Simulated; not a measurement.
**Single-point calculation of C2H6BN**

C2H6BN, computed with RKS r2SCAN-D4/def2-TZVPP.

The geometry comes from this level: PBE0-D4/def2-TZVP.

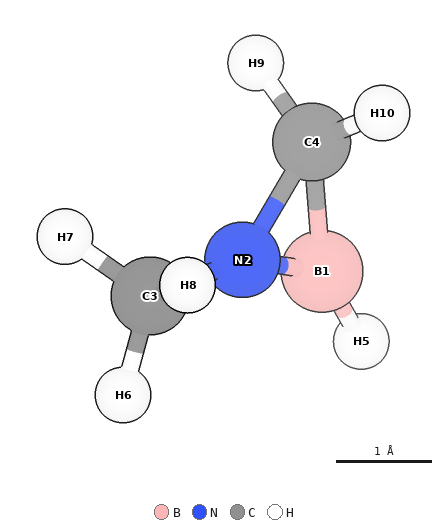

The structure as given in the input (ball-and-stick view, seen at a tilt; atoms are numbered from 1 in the order of the input).

Input file
```yaml
crystal:
  periodic: [false, false, false]
  atoms:
    - {symbol: B, position_ang: [-0.331783, -0.795465, -0.680332]}
    - {symbol: N, position_ang: [-0.443153, -0.098124, 0.458353]}
    - {symbol: C, position_ang: [-0.965314, 0.296447, 1.719974]}
    - {symbol: C, position_ang: [0.666984, 0.367276, -0.375580]}
    - {symbol: H, position_ang: [-0.787429, -1.680194, -1.321790]}
    - {symbol: H, position_ang: [-1.819922, -0.330762, 1.980265]}
    - {symbol: H, position_ang: [-1.290622, 1.341931, 1.696674]}
    - {symbol: H, position_ang: [-0.206010, 0.198754, 2.503120]}
    - {symbol: H, position_ang: [0.554733, 1.355240, -0.826452]}
    - {symbol: H, position_ang: [1.672706, 0.177217, 0.004356]}
basis:
  gaussian: {orbitals: def2-TZVPP}
hamiltonian: {xc: r2scan, dispersion: d4}
```

Machine: 4 threads of AMD EPYC, 31 GiB of memory available, shared host.

Launched with:
```bash
dft run in.yaml --threads 4 --pin off --events-out ev --progress --plain --max-ram 9574MiB
```

Log
```
Functional definition: r2SCAN
  name "r2SCAN"
  cite "Furness, Kaplan, Ning, Perdew & Sun, J. Phys. Chem. Lett. 11, 8208 (2020) doi:10.1021/acs.jpclett.0c02405"
  cite "Furness, Kaplan, Ning, Perdew & Sun, J. Phys. Chem. Lett. 11, 9248 (2020) doi:10.1021/acs.jpclett.0c03077"
  parent r2scan
  parameter k0 = 0.174
  parameter k1 = 0.065
  parameter a1 = 4.9479
  exchange = r2scan_x(k0 = k0, k1 = k1, a1 = a1)
  correlation = r2scan_c
1038 factors; their error is unknown
mean field evaluation 1: about -4325.6232 eV, gradient 6.8e1 eV
mean field evaluation 2: about -4302.9334 eV, gradient 1.2e2 eV
mean field evaluation 4: about -4335.9878 eV, gradient 7.3e0 eV
mean field evaluation 8: about -4336.0828 eV, gradient 5.6e-1 eV
mean field evaluation 16: about -4336.0832 eV, gradient 2.1e-5 eV
mean field -4336.08317376 eV, -159.3481175330 hartree, gradient 2.1e-5 eV, S^2 0.000000; 0 other end points of the search recorded, 0 dependent functions left out
reference -4336.08318683 eV, -159.3481180132 hartree; 15, 15 occupied and 193, 193 virtual orbitals, 1038 factors
Total energy: -4336.12001868 eV, -159.3494715586 hartree
```

Results in brief

```csv
quantity,value
outcome,converged
total energy,−4336.1200 eV
mean-field energy,−4336.0832 eV
dispersion energy,−0.0368 eV
SCF solution under orbital rotations,stable
wall time,3.3 s (CPU time 11 s)
peak memory,0.49 GiB
```
